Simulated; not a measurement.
**C₆H₁₅BN₂: single points with varied inputs**

How do the results and run time of C₆H₁₅BN₂ respond when the settings are drawn wide?

Computed with an electronic-structure code, Gaussian basis. Level: the settings change from run to run.

### 1 The relaxed structure

The structure was relaxed beforehand with PBE0-D4 in a triple-zeta def2 set.

SMILES `CC1=[N+](C)[B-](C)(C)N1C`, 24 atoms, charge 0, spin multiplicity 1.

Atoms are counted from 1 here; the program's logs count them from 0.

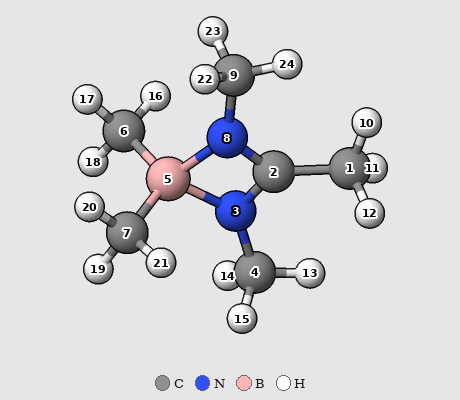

The structure; carbon grey, nitrogen blue, boron pink, hydrogen white; atoms are numbered from 1 in the order of the file.

### 2 MP2/aug-cc-pVTZ

This run has multiplicity 3, restricted open-shell orbitals, relativity set to none, correlated electrons set to all.

The input, in.yaml:

```yaml
crystal:
  periodic: [false, false, false]
  atoms:
    - {symbol: C, position_ang: [0.499311, -0.049429, -2.490779]}
    - {symbol: C, position_ang: [0.182715, -0.010875, -1.040654]}
    - {symbol: N, position_ang: [-0.120842, -1.019527, -0.244699]}
    - {symbol: C, position_ang: [0.116756, -2.411552, -0.443993]}
    - {symbol: B, position_ang: [-0.210682, 0.015055, 0.981211]}
    - {symbol: C, position_ang: [-1.689295, 0.228630, 1.551453]}
    - {symbol: C, position_ang: [0.964233, -0.174742, 2.050220]}
    - {symbol: N, position_ang: [0.158668, 1.020034, -0.217963]}
    - {symbol: C, position_ang: [0.050830, 2.413393, -0.498372]}
    - {symbol: H, position_ang: [0.452799, 0.946040, -2.930328]}
    - {symbol: H, position_ang: [-0.200258, -0.699765, -3.018434]}
    - {symbol: H, position_ang: [1.507406, -0.443284, -2.645477]}
    - {symbol: H, position_ang: [0.172315, -2.656430, -1.508604]}
    - {symbol: H, position_ang: [-0.695061, -2.998288, -0.007411]}
    - {symbol: H, position_ang: [1.052607, -2.737115, 0.027658]}
    - {symbol: H, position_ang: [-2.439937, 0.332064, 0.760488]}
    - {symbol: H, position_ang: [-1.745627, 1.124997, 2.179589]}
    - {symbol: H, position_ang: [-1.996225, -0.611143, 2.184075]}
    - {symbol: H, position_ang: [0.788411, -1.056722, 2.676590]}
    - {symbol: H, position_ang: [1.025100, 0.680664, 2.731510]}
    - {symbol: H, position_ang: [1.949259, -0.291961, 1.585475]}
    - {symbol: H, position_ang: [0.720860, 2.983218, 0.150900]}
    - {symbol: H, position_ang: [-0.968728, 2.778301, -0.325499]}
    - {symbol: H, position_ang: [0.320084, 2.637939, -1.533755]}
basis:
  gaussian: {orbitals: aug-cc-pVTZ}
magnetization: {spin_polarized: false, initial_magnetization: 2}
hamiltonian: {xc: {name: HF}, pseudopotentials: {relativity: none}}
correlation: {method: mp2, electrons: all}
```

Command:

```
> dft run in.yaml --threads 4 --pin off --events-out ev --progress --plain --max-ram 66560MiB --backend cuda --devices 0, --max-vram 37GiB
```

Standard output:

```text
Functional definition: HF
  name "HF"
  cite "Fock, Z. Phys. 61, 126 (1930) doi:10.1007/BF01340294"
  parent pbe
  exchange = exact_x
  correlation = 0
4261 factors; integrals over basis functions are off by at most 1.0e-3 eV
mean field evaluation 1: about -10045.4228 eV, gradient 5.7e1 eV
mean field evaluation 2: about -10045.4241 eV, gradient 5.7e1 eV
mean field evaluation 4: about -10054.1086 eV, gradient 7.8e0 eV
mean field evaluation 8: about -10054.5052 eV, gradient 4.1e-1 eV
mean field evaluation 16: about -10054.5695 eV, gradient 5.3e-1 eV
mean field evaluation 32: about -10055.6058 eV, gradient 7.6e-2 eV
mean field evaluation 64: about -10054.5225 eV, gradient 3.7e0 eV
mean field evaluation 96: about -10050.5137 eV, gradient 2.1e0 eV
mean field evaluation 128: about -10054.5140 eV, gradient 2.6e0 eV
mean field evaluation 160: about -10054.5906 eV, gradient 1.9e-1 eV
mean field evaluation 192: about -10055.3519 eV, gradient 3.8e0 eV
mean field -10055.60572967 eV, -369.5366946310 hartree, gradient 2.9e-6 eV, S^2 2.000000; 17 other end points of the search recorded, 0 dependent functions left out
mean field evaluation 224: about -10055.1611 eV, gradient 2.1e0 eV
mean field evaluation 256: about -10052.0663 eV, gradient 9.0e0 eV
reference -10055.60572967 eV, -369.5366946310 hartree; 36, 34 occupied and 723, 725 virtual orbitals, 4261 factors
second order -47.29749392 eV of doubles, -0.24955296 eV of singles
Total energy: -10103.15277655 eV, -371.2840163752 hartree
```

Wall time 49 s (1 × H100 (card shared with other runs) with 4 threads of AMD EPYC 7R13, shared host); peak host memory 1.7 GiB.

### 3 B97/def2-mTZVP

This run has charge +1, multiplicity 2.

in.yaml: that of step 2 with these lines changed.

```diff
@@ -28,5 +28,6 @@
 basis:
-  gaussian: {orbitals: aug-cc-pVTZ}
-magnetization: {spin_polarized: false, initial_magnetization: 2}
-hamiltonian: {xc: {name: HF}, pseudopotentials: {relativity: none}}
-correlation: {method: mp2, electrons: all}
+  gaussian: {orbitals: def2-mTZVP}
+total_charge: 1
+magnetization: {spin_polarized: true, initial_magnetization: 1}
+hamiltonian: {xc: {name: B97}}
+output: {forces: true}
```

Command:

```
> dft run in.yaml --threads 4 --pin off --events-out ev --progress --plain --max-ram 66560MiB --backend cpu
```

Standard output (excerpt; [...] marks lines left out):

```text
Functional definition: B97
  name "B97"
  cite "Becke, J. Chem. Phys. 107, 8554 (1997) doi:10.1063/1.475007"
[...]
      + integral(e_c_pw_opposite_spin*poly(b97_u_opposite, cos0, cos1, cos2))
2080 factors; integrals over basis functions are off by at most 1.1e-3 eV
[...]
mean field -10115.90626934 eV, -371.7526985908 hartree, gradient 1.3e-5 eV, S^2 0.776487; 5 other end points of the search recorded, 0 dependent functions left out
[...]
reference -10115.90630535 eV, -371.7526999142 hartree; 35, 34 occupied and 181, 182 virtual orbitals, 2080 factors
Total energy: -10115.90630535 eV, -371.7526999142 hartree
Atom 0 at     0.499311    -0.049429    -2.490779 Å, force    -0.021570     0.016688    -0.130192 eV/Å
Atom 1 at     0.182715    -0.010875    -1.040654 Å, force     0.525569     0.095107    -2.584531 eV/Å
[...]
Atom 14 at     1.052607    -2.737115     0.027658 Å, force     0.023389     0.290830     0.228560 eV/Å
Atom 15 at    -2.439937     0.332064     0.760488 Å, force    -0.172107     0.023150     0.032504 eV/Å
Atom 16 at    -1.745627     1.124997     2.179589 Å, force    -0.005915    -0.022021     0.019214 eV/Å
Atom 17 at    -1.996225    -0.611143     2.184075 Å, force     0.001299     0.006971     0.017582 eV/Å
Atom 18 at     0.788411    -1.056722     2.676590 Å, force     0.004150     0.022506     0.025816 eV/Å
Atom 19 at     1.025100     0.680664     2.731510 Å, force    -0.018653    -0.003309     0.012338 eV/Å
Atom 20 at     1.949259    -0.291961     1.585475 Å, force     0.151141    -0.021164     0.091768 eV/Å
Atom 21 at     0.720860     2.983218     0.150900 Å, force    -0.064549    -0.035559     0.194581 eV/Å
Atom 22 at    -0.968728     2.778301    -0.325499 Å, force    -0.088900    -0.259937     0.236996 eV/Å
Atom 23 at     0.320084     2.637939    -1.533755 Å, force    -0.034603    -0.024706     0.053767 eV/Å
Dipole moment:     0.193523    -0.020861    -0.887300 e Å
```

It took 25 s on 4 threads of AMD EPYC 7R13, shared host.

Largest force 2.639 eV/Å, ⟨S²⟩ 0.776.

### 4 B97M-V/def2-mTZVPP

Set apart from the defaults: charge -1, multiplicity 2, coordinates scaled by 1.12, relativity set to scalar.

The input, in.yaml:

```yaml
crystal:
  periodic: [false, false, false]
  atoms:
    - {symbol: C, position_ang: [0.559229, -0.055361, -2.789673]}
    - {symbol: C, position_ang: [0.204641, -0.012180, -1.165532]}
    - {symbol: N, position_ang: [-0.135343, -1.141870, -0.274063]}
    - {symbol: C, position_ang: [0.130766, -2.700939, -0.497272]}
    - {symbol: B, position_ang: [-0.235963, 0.016862, 1.098956]}
    - {symbol: C, position_ang: [-1.892010, 0.256065, 1.737627]}
    - {symbol: C, position_ang: [1.079940, -0.195711, 2.296246]}
    - {symbol: N, position_ang: [0.177708, 1.142439, -0.244119]}
    - {symbol: C, position_ang: [0.056929, 2.703001, -0.558177]}
    - {symbol: H, position_ang: [0.507135, 1.059564, -3.281967]}
    - {symbol: H, position_ang: [-0.224288, -0.783737, -3.380646]}
    - {symbol: H, position_ang: [1.688295, -0.496478, -2.962934]}
    - {symbol: H, position_ang: [0.192993, -2.975201, -1.689636]}
    - {symbol: H, position_ang: [-0.778468, -3.358083, -0.008300]}
    - {symbol: H, position_ang: [1.178920, -3.065569, 0.030977]}
    - {symbol: H, position_ang: [-2.732729, 0.371912, 0.851747]}
    - {symbol: H, position_ang: [-1.955102, 1.259997, 2.441140]}
    - {symbol: H, position_ang: [-2.235772, -0.684481, 2.446164]}
    - {symbol: H, position_ang: [0.883020, -1.183529, 2.997780]}
    - {symbol: H, position_ang: [1.148113, 0.762343, 3.059291]}
    - {symbol: H, position_ang: [2.183170, -0.326996, 1.775732]}
    - {symbol: H, position_ang: [0.807363, 3.341204, 0.169008]}
    - {symbol: H, position_ang: [-1.084975, 3.111697, -0.364558]}
    - {symbol: H, position_ang: [0.358494, 2.954491, -1.717806]}
basis:
  gaussian: {orbitals: def2-mTZVPP}
total_charge: -1
magnetization: {spin_polarized: true, initial_magnetization: 1}
hamiltonian: {xc: {name: B97M-V}, pseudopotentials: {relativity: scalar}}
output: {forces: true}
```

Launched as before.

Standard output (excerpt; [...] marks lines left out):

```text
Functional definition: B97M-V
  name "B97M-V"
  cite "Mardirossian & Head-Gordon, J. Chem. Phys. 142, 074111 (2015) doi:10.1063/1.4907719"
  cite "Becke, J. Chem. Phys. 107, 8554 (1997) doi:10.1063/1.475007"
  cite "Vydrov & Van Voorhis, J. Chem. Phys. 133, 244103 (2010) doi:10.1063/1.3521275"
  # Of w^i u^j: cxij and so on, Table III.
[...]
  gx(w, u) = cx00 + cx01*u + cx02*u^2 + (cx10 + cx11*u)*w
  gss(w, u) = css00 + css02*u^2 + css10*w + (css32*w^3 + css42*w^4)*u^2
  gos(w, u) = cos00 + cos01*u + cos03*u^3 + cos10*w + cos32*w^3*u^2
[...]
      + integral(e_c_pw_mod_opposite_spin*gos(b97_w_opposite, b97_u_opposite)) + vv10(b, c)
2456 factors; their error is unknown
[...]
mean field -10123.31774066 eV, -372.0250651382 hartree, gradient 8.3e-5 eV, S^2 0.755978; 4 other end points of the search recorded, 0 dependent functions left out
[...]
Atom 14 at     1.178920    -3.065569     0.030977 Å, force    -2.372818     0.642107    -1.291836 eV/Å
Atom 15 at    -2.732729     0.371912     0.851747 Å, force     2.240571    -0.306890     2.258225 eV/Å
Atom 16 at    -1.955102     1.259997     2.441140 Å, force     0.098960    -2.468854    -1.716427 eV/Å
Atom 17 at    -2.235772    -0.684481     2.446164 Å, force     0.767754     2.329857    -1.710239 eV/Å
Atom 18 at     0.883020    -1.183529     2.997780 Å, force     0.536959     2.425536    -1.682112 eV/Å
Atom 19 at     1.148113     0.762343     3.059291 Å, force    -0.105603    -2.370656    -1.815383 eV/Å
Atom 20 at     2.183170    -0.326996     1.775732 Å, force    -2.903825     0.346454     1.288968 eV/Å
Atom 21 at     0.807363     3.341204     0.169008 Å, force    -1.894566    -1.734899    -1.803330 eV/Å
Atom 22 at    -1.084975     3.111697    -0.364558 Å, force     2.681596    -0.808256    -0.547960 eV/Å
Atom 23 at     0.358494     2.954491    -1.717806 Å, force    -0.759828    -0.767152     2.940117 eV/Å
Dipole moment:     0.061603     0.018396    -0.309834 e Å
```

It took 30 s on 4 threads of AMD EPYC 7R13, shared host.

Largest force 3.196 eV/Å, ⟨S²⟩ 0.756.

### 5 r2SCANh/def2-TZVP

Options: density fitting with cc-pVTZ-jkfit, D3(BJ) with three-body dispersion, the search for lower states set to light.

The input, in.yaml:

```yaml
crystal:
  periodic: [false, false, false]
  atoms:
    - {symbol: C, position_ang: [0.499311, -0.049429, -2.490779]}
    - {symbol: C, position_ang: [0.182715, -0.010875, -1.040654]}
    - {symbol: N, position_ang: [-0.120842, -1.019527, -0.244699]}
    - {symbol: C, position_ang: [0.116756, -2.411552, -0.443993]}
    - {symbol: B, position_ang: [-0.210682, 0.015055, 0.981211]}
    - {symbol: C, position_ang: [-1.689295, 0.228630, 1.551453]}
    - {symbol: C, position_ang: [0.964233, -0.174742, 2.050220]}
    - {symbol: N, position_ang: [0.158668, 1.020034, -0.217963]}
    - {symbol: C, position_ang: [0.050830, 2.413393, -0.498372]}
    - {symbol: H, position_ang: [0.452799, 0.946040, -2.930328]}
    - {symbol: H, position_ang: [-0.200258, -0.699765, -3.018434]}
    - {symbol: H, position_ang: [1.507406, -0.443284, -2.645477]}
    - {symbol: H, position_ang: [0.172315, -2.656430, -1.508604]}
    - {symbol: H, position_ang: [-0.695061, -2.998288, -0.007411]}
    - {symbol: H, position_ang: [1.052607, -2.737115, 0.027658]}
    - {symbol: H, position_ang: [-2.439937, 0.332064, 0.760488]}
    - {symbol: H, position_ang: [-1.745627, 1.124997, 2.179589]}
    - {symbol: H, position_ang: [-1.996225, -0.611143, 2.184075]}
    - {symbol: H, position_ang: [0.788411, -1.056722, 2.676590]}
    - {symbol: H, position_ang: [1.025100, 0.680664, 2.731510]}
    - {symbol: H, position_ang: [1.949259, -0.291961, 1.585475]}
    - {symbol: H, position_ang: [0.720860, 2.983218, 0.150900]}
    - {symbol: H, position_ang: [-0.968728, 2.778301, -0.325499]}
    - {symbol: H, position_ang: [0.320084, 2.637939, -1.533755]}
basis:
  gaussian: {orbitals: def2-TZVP, fitting: {mean_field: cc-pVTZ-jkfit}}
hamiltonian: {xc: {name: r2SCANh}, dispersion: d3bjatm}
scf: {lower_state_search: light}
```

Command:

```
> dft run in.yaml --threads 4 --pin off --events-out ev --progress --plain --max-ram 66560MiB --backend cuda --devices 0, --max-vram 37GiB
```

Standard output (excerpt; [...] marks lines left out):

```text
Functional definition: r2SCANh
  name "r2SCANh"
  cite "Bursch, Neugebauer, Ehlert & Grimme, J. Chem. Phys. 156, 134105 (2022) doi:10.1063/5.0086040"
  cite "Furness, Kaplan, Ning, Perdew & Sun, J. Phys. Chem. Lett. 11, 8208 (2020) doi:10.1021/acs.jpclett.0c02405"
  cite "Furness, Kaplan, Ning, Perdew & Sun, J. Phys. Chem. Lett. 11, 9248 (2020) doi:10.1021/acs.jpclett.0c03077"
  parent r2scan
[...]
1161 factors; integrals over basis functions are off by at most 4.9e-1 eV
[...]
mean field -10121.49538638 eV, -371.9580948536 hartree, gradient 4.1e-5 eV, S^2 0.000000; 0 other end points of the search recorded, 0 dependent functions left out
reference -10121.49540161 eV, -371.9580954130 hartree; 35, 35 occupied and 334, 334 virtual orbitals, 1161 factors
Total energy: -10121.69140928 eV, -371.9652985623 hartree
```

Wall time 2.4 s (1 × H100 (card shared with other runs) with 4 threads of AMD EPYC 7R13, shared host).

### 6 HSE06/pcseg-2

Set apart from the defaults: atoms shaken by 0.03 Å, D3(BJ) with three-body dispersion.

The input, in.yaml:

```yaml
crystal:
  periodic: [false, false, false]
  atoms:
    - {symbol: C, position_ang: [0.545767, 0.031299, -2.506294]}
    - {symbol: C, position_ang: [0.191972, -0.011811, -1.055045]}
    - {symbol: N, position_ang: [-0.118770, -1.053332, -0.261497]}
    - {symbol: C, position_ang: [0.113835, -2.506989, -0.368537]}
    - {symbol: B, position_ang: [-0.205697, 0.026695, 0.993879]}
    - {symbol: C, position_ang: [-1.704645, 0.227644, 1.545926]}
    - {symbol: C, position_ang: [0.943188, -0.225331, 2.060420]}
    - {symbol: N, position_ang: [0.152741, 0.982943, -0.185719]}
    - {symbol: C, position_ang: [0.008989, 2.388910, -0.500913]}
    - {symbol: H, position_ang: [0.483474, 0.953463, -2.924375]}
    - {symbol: H, position_ang: [-0.233188, -0.637405, -3.032185]}
    - {symbol: H, position_ang: [1.487456, -0.413310, -2.638962]}
    - {symbol: H, position_ang: [0.118518, -2.618091, -1.504969]}
    - {symbol: H, position_ang: [-0.670404, -2.954417, -0.025680]}
    - {symbol: H, position_ang: [1.031958, -2.701925, 0.049272]}
    - {symbol: H, position_ang: [-2.434929, 0.339804, 0.793212]}
    - {symbol: H, position_ang: [-1.799028, 1.065581, 2.183585]}
    - {symbol: H, position_ang: [-1.983015, -0.538202, 2.210657]}
    - {symbol: H, position_ang: [0.745896, -1.064823, 2.673331]}
    - {symbol: H, position_ang: [1.002927, 0.680356, 2.731209]}
    - {symbol: H, position_ang: [1.923715, -0.261374, 1.611199]}
    - {symbol: H, position_ang: [0.706666, 2.943660, 0.130180]}
    - {symbol: H, position_ang: [-0.945659, 2.727218, -0.378586]}
    - {symbol: H, position_ang: [0.323203, 2.695691, -1.571915]}
basis:
  gaussian: {orbitals: pcseg-2}
hamiltonian: {xc: {name: HSE06}, dispersion: d3bjatm}
output: {forces: true}
```

The command is unchanged.

Standard output (excerpt; [...] marks lines left out):

```text
Functional definition: HSE06
  name "HSE06"
  cite "Heyd, Scuseria & Ernzerhof, J. Chem. Phys. 118, 8207 (2003) doi:10.1063/1.1564060"
  cite "Krukau, Vydrov, Izmaylov & Scuseria, J. Chem. Phys. 125, 224106 (2006) doi:10.1063/1.2404663"
  cite "Heyd & Scuseria, J. Chem. Phys. 120, 7274 (2004) doi:10.1063/1.1668634"
  cite "Ernzerhof & Perdew, J. Chem. Phys. 109, 3313 (1998) doi:10.1063/1.476928"
  cite "Perdew, Burke & Ernzerhof, Phys. Rev. Lett. 77, 3865 (1996) doi:10.1103/PhysRevLett.77.3865"
  parent pbe
[...]
  # The whole range is PBE's own exchange, as in plane waves. The composition of these papers is wPBEh.
[...]
2222 factors; their error is unknown
171 factors; integrals over basis functions are off by at most 2.7e-7 eV
[...]
Atom 14 at     1.031958    -2.701925     0.049272 Å, force     2.027562    -1.103938     1.037416 eV/Å
Atom 15 at    -2.434929     0.339804     0.793212 Å, force    -0.952980    -0.045893    -1.047956 eV/Å
Atom 16 at    -1.799028     1.065581     2.183585 Å, force     0.146616     1.452940     0.634552 eV/Å
Atom 17 at    -1.983015    -0.538202     2.210657 Å, force    -0.470491    -1.536207     0.650398 eV/Å
Atom 18 at     0.745896    -1.064823     2.673331 Å, force    -0.047426    -1.011981     0.695587 eV/Å
Atom 19 at     1.002927     0.680356     2.731209 Å, force    -0.159888    -0.824497    -0.344653 eV/Å
Atom 20 at     1.923715    -0.261374     1.611199 Å, force     0.455663    -0.407166    -0.210399 eV/Å
Atom 21 at     0.706666     2.943660     0.130180 Å, force    -0.248088     0.181220     0.154280 eV/Å
Atom 22 at    -0.945659     2.727218    -0.378586 Å, force    -2.734060     0.921649     0.570580 eV/Å
Atom 23 at     0.323203     2.695691    -1.571915 Å, force    -0.442296    -0.942781     1.476606 eV/Å
Dipole moment:     0.166959     0.011653    -0.755419 e Å
```

Run time: 4.8 s. Hardware: 1 × H100 (card shared with other runs) with 4 threads of AMD EPYC 7R13, shared host.

Largest force 8.311 eV/Å, dipole 3.72 D.

### 7 PBEsol/cc-pVTZ-DK

Options: D4 dispersion.

The input, in.yaml:

```yaml
crystal:
  periodic: [false, false, false]
  atoms:
    - {symbol: C, position_ang: [0.499311, -0.049429, -2.490779]}
    - {symbol: C, position_ang: [0.182715, -0.010875, -1.040654]}
    - {symbol: N, position_ang: [-0.120842, -1.019527, -0.244699]}
    - {symbol: C, position_ang: [0.116756, -2.411552, -0.443993]}
    - {symbol: B, position_ang: [-0.210682, 0.015055, 0.981211]}
    - {symbol: C, position_ang: [-1.689295, 0.228630, 1.551453]}
    - {symbol: C, position_ang: [0.964233, -0.174742, 2.050220]}
    - {symbol: N, position_ang: [0.158668, 1.020034, -0.217963]}
    - {symbol: C, position_ang: [0.050830, 2.413393, -0.498372]}
    - {symbol: H, position_ang: [0.452799, 0.946040, -2.930328]}
    - {symbol: H, position_ang: [-0.200258, -0.699765, -3.018434]}
    - {symbol: H, position_ang: [1.507406, -0.443284, -2.645477]}
    - {symbol: H, position_ang: [0.172315, -2.656430, -1.508604]}
    - {symbol: H, position_ang: [-0.695061, -2.998288, -0.007411]}
    - {symbol: H, position_ang: [1.052607, -2.737115, 0.027658]}
    - {symbol: H, position_ang: [-2.439937, 0.332064, 0.760488]}
    - {symbol: H, position_ang: [-1.745627, 1.124997, 2.179589]}
    - {symbol: H, position_ang: [-1.996225, -0.611143, 2.184075]}
    - {symbol: H, position_ang: [0.788411, -1.056722, 2.676590]}
    - {symbol: H, position_ang: [1.025100, 0.680664, 2.731510]}
    - {symbol: H, position_ang: [1.949259, -0.291961, 1.585475]}
    - {symbol: H, position_ang: [0.720860, 2.983218, 0.150900]}
    - {symbol: H, position_ang: [-0.968728, 2.778301, -0.325499]}
    - {symbol: H, position_ang: [0.320084, 2.637939, -1.533755]}
basis:
  gaussian: {orbitals: cc-pVTZ-DK}
hamiltonian: {xc: {name: PBEsol}, dispersion: d4}
```

The command is unchanged.

Standard output:

```text
Functional definition: PBEsol
  name "PBEsol"
  cite "Perdew et al., Phys. Rev. Lett. 100, 136406 (2008) doi:10.1103/PhysRevLett.100.136406"
  cite "Perdew, Burke & Ernzerhof, Phys. Rev. Lett. 77, 3865 (1996) doi:10.1103/PhysRevLett.77.3865"
  parent pbesol
  exchange = pbesol_x
  correlation = pbesol_c
2459 factors; their error is unknown
mean field evaluation 1: about -10045.1776 eV, gradient 1.2e2 eV
mean field evaluation 2: about -9982.0702 eV, gradient 1.9e2 eV
mean field evaluation 4: about -10074.5955 eV, gradient 1.8e1 eV
mean field evaluation 8: about -10075.2627 eV, gradient 4.3e-1 eV
mean field evaluation 16: about -10075.2048 eV, gradient 2.0e-2 eV
mean field -10075.20483200 eV, -370.2569483569 hartree, gradient 8.1e-5 eV, S^2 0.000000; 0 other end points of the search recorded, 0 dependent functions left out
reference -10075.20489053 eV, -370.2569505079 hartree; 35, 35 occupied and 445, 445 virtual orbitals, 2459 factors
Total energy: -10075.43323956 eV, -370.2653421799 hartree
Relativity: scalar
```

Run time: 3.7 s. Hardware: 1 × H100 (card shared with other runs) with 4 threads of AMD EPYC 7R13, shared host.

[end of part 1 of 2]
